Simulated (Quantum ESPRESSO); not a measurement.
# Vibrational modes of NbB₂

NbB₂ (space group P6/mmm, No. 191). The arrows show how the atoms move in three of the vibrations at the zone centre; half a period later all arrows turn round. Modes computed with LDA in Quantum ESPRESSO by linear response, at the computed lattice constants.

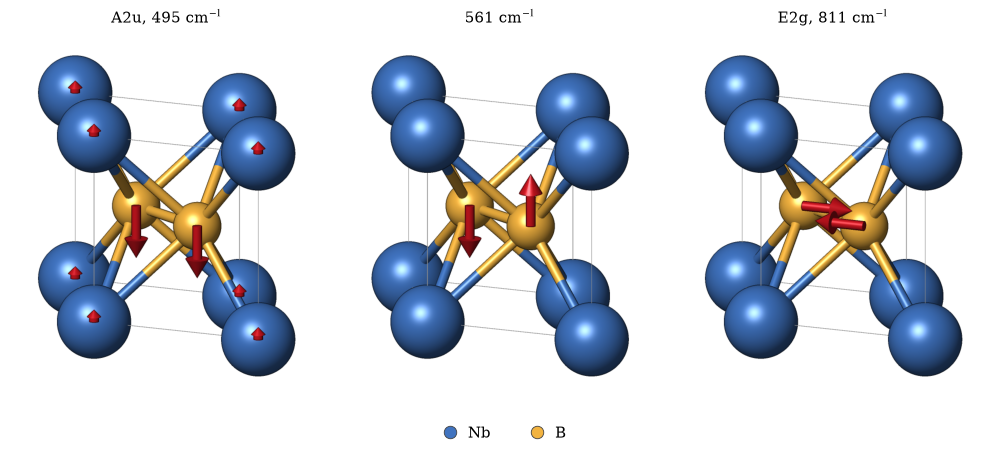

- The A2u mode at 495 cm⁻¹: B has 81 % of the kinetic energy.
- The mode at 561 cm⁻¹: the Nb atom stays at rest and the B atoms move.
- The E2g mode at 811 cm⁻¹ is twofold, so the motion can also point elsewhere; in it only B atoms move.

Measured cost of this study's runs, whether or not they are used above (LDA, NbB2, 3 atoms, k-mesh 15×15×12, cutoff 82 Ry), all on 4 MPI ranks of Arm Neoverse V2, shared host:

| program | run | wall time |
| --- | --- | --- |
| Quantum ESPRESSO's pw.x | SCF | 29 s |
| Quantum ESPRESSO's ph.x | phonons by linear response | 6.8 min |

Each time is that of one step. Some steps read the files of earlier runs, which need not all be listed here.

[This study's Quantum ESPRESSO runs used version 7.5.]
